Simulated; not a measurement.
# ZnSiAs₂: crystal structure

ZnSiAs₂ (space group I4̄2d, No. 122), with a = 5.586 Å and c = 10.914 Å. This is the relaxed structure, by PBEsol.

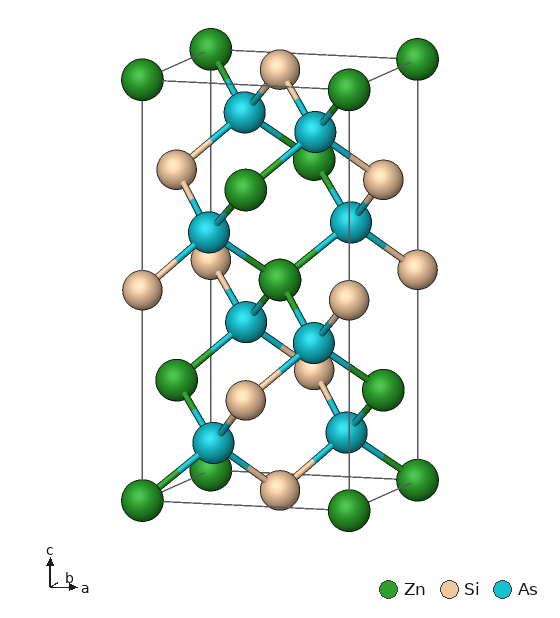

The picture shows more atoms than one cell owns: a corner is shared by eight cells, an edge by four and a face by two. That gives:

| element | place | drawn | share of each | atoms |
| --- | --- | --- | --- | --- |
| Zn | at a corner | 8 | 1/8 | 1 |
| Zn | on a face | 4 | 1/2 | 2 |
| Zn | inside | 1 | 1 | 1 |
| Si | on an edge | 4 | 1/4 | 1 |
| Si | on a face | 6 | 1/2 | 3 |
| As | inside | 8 | 1 | 8 |

So the cell holds 4 Zn, 4 Si and 8 As, which is four formula units of ZnSiAs₂.

Its volume is 340.54 Å³ and the atoms in it weigh 973.23 u, so the density is 973.23 × 1.6605 / 340.54 = 4.75 g/cm³.

The run says nothing on whether this crystal structure is the stable one.

Cost of the run (cell relaxation, PBEsol, ZnSiAs2, 8 atoms, k-mesh 6×6×6, cutoff 420 eV): 22 s of wall time on 4 threads of Intel Xeon Platinum 8488C (Sapphire Rapids), shared host.
